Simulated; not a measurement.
# V_F in CaF₂ by PBEsol and HSE06

An F vacancy (V_F) in CaF₂ (Fm3̄m), in a supercell of 108 atoms, run with PBEsol and with HSE06, both on PBEsol geometries. Chemical potentials are those of the pure elements in each functional. For F this is the F-rich limit, where the defect costs the most; other conditions shift all charge states alike. Each panel has its own valence edge at zero. The table lists the levels that lie inside the gap in both.

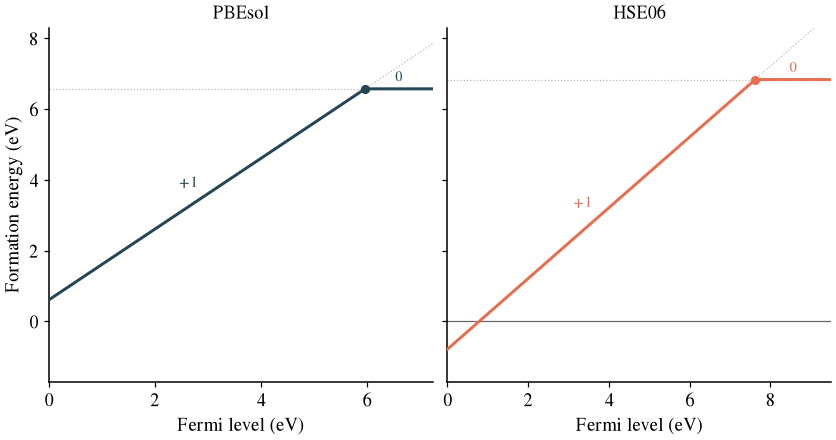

| level above the valence edge (eV) | PBEsol | HSE06 |
| --- | --- | --- |
| ε(+1/0) | 5.97 | 7.63 |
| gap | 7.25 | 9.51 |

The gap opens from 7.25 eV in PBEsol to 9.51 eV in HSE06. Through the gap the lowest state goes +1 → 0 in both. ε(+1/0) moves up by 1.66 eV, counted from each one's valence edge. Under these conditions the neutral defect costs 6.58 eV in PBEsol and 6.84 eV in HSE06. Charge states from +1 to 0 were run. Where a line runs below zero the crystal would take up the defect until the Fermi level has moved. Dotted lines continue the other charge states.

Unless a measurement is named, the values are calculated.

Measured cost of this study's runs, whether or not they are used above, on shared hosts:

| run | level | formula | atoms | charge | k-mesh | cutoff | hardware | runs | wall time |
| --- | --- | --- | --- | --- | --- | --- | --- | --- | --- |
| cell relaxation | PBEsol | CaF2 | 3 | 0 | 9×9×9 | 420 eV | 1 × NVIDIA GB200 (shared by up to 2 runs) with 32 threads of Arm Neoverse V2 | 1 | 2.5 s |
| DFPT phonons | PBEsol | CaF2 | 3 | 0 | 8×8×8 | 420 eV | 1 × NVIDIA GB200 (shared by up to 2 runs) with 32 threads of Arm Neoverse V2 | 1 | 5.2 s |
| relaxation of atoms | PBEsol | CaF2; Ca36F71 | 27 to 108 | 0 to +1 | 1×1×1 to 1×1×4 | 420 eV | 1 × NVIDIA GB200 (shared by up to 2 runs) with 32 threads of Arm Neoverse V2 | 4 | 1.8 to 6.8 s each |
| SCF | PBEsol | CaF2 | 3 to 108 | 0 | 1×1×1 to 9×9×9 | 420 eV | 1 × NVIDIA GB200 (shared by up to 2 runs) with 32 threads of Arm Neoverse V2 | 2 | 1.1 to 1.9 s each |
| relaxation of atoms | PBEsol, spin-polarised | Ca36F71 | 107 | 0 | 1×1×1 | 420 eV | 1 × NVIDIA GB200 (shared by up to 2 runs) with 32 threads of Arm Neoverse V2 | 1 | 7.9 s |
| SCF, from a saved state | PBEsol, spin-polarised | Ca36F71 | 107 | 0 | 1×1×1 | 420 eV | 1 × NVIDIA GB200 (shared by up to 2 runs) with 32 threads of Arm Neoverse V2 | 1 | 2.5 s |
| SCF, from a saved state | PBEsol | Ca36F71 | 107 | +1 | 1×1×1 | 420 eV | 1 × NVIDIA GB200 (shared by up to 2 runs) with 32 threads of Arm Neoverse V2 | 1 | 2.6 s |
| SCF and bands | PBEsol | CaF2 | 27 | 0 | 1×1×4 | 420 eV | 1 × NVIDIA GB200 (shared by up to 2 runs) with 32 threads of Arm Neoverse V2 | 1 | 16 s |
| place-levels (post-processing) | PBEsol | Ca36F71 | 107 | 0 | – | – | 32 threads of Arm Neoverse V2 | 1 | 0.17 s |
| SCF and fields at the nuclei, from a saved state | HSE06, spin-polarised | Ca36F71 | 107 | 0 | 1×1×1 | 420 eV | 1 × NVIDIA GB200 (shared by up to 2 runs) with 32 threads of Arm Neoverse V2 | 1 | 29 s |
| SCF, from a saved state | HSE06 | Ca36F71 | 107 | +1 | 1×1×1 | 420 eV | 1 × NVIDIA GB200 (shared by up to 2 runs) with 32 threads of Arm Neoverse V2 | 1 | 11 s |
| SCF and bands | HSE06 | CaF2 | 27 | 0 | 1×1×4 | 420 eV | 1 × NVIDIA GB200 (shared by up to 2 runs) with 32 threads of Arm Neoverse V2 | 1 | 6.6 min |
| place-levels (post-processing) | HSE06 | Ca36F71 | 107 | 0 | – | – | 32 threads of Arm Neoverse V2 | 1 | 0.17 s |

Each time is that of one step. Some steps read the files of earlier runs, which need not all be listed here.
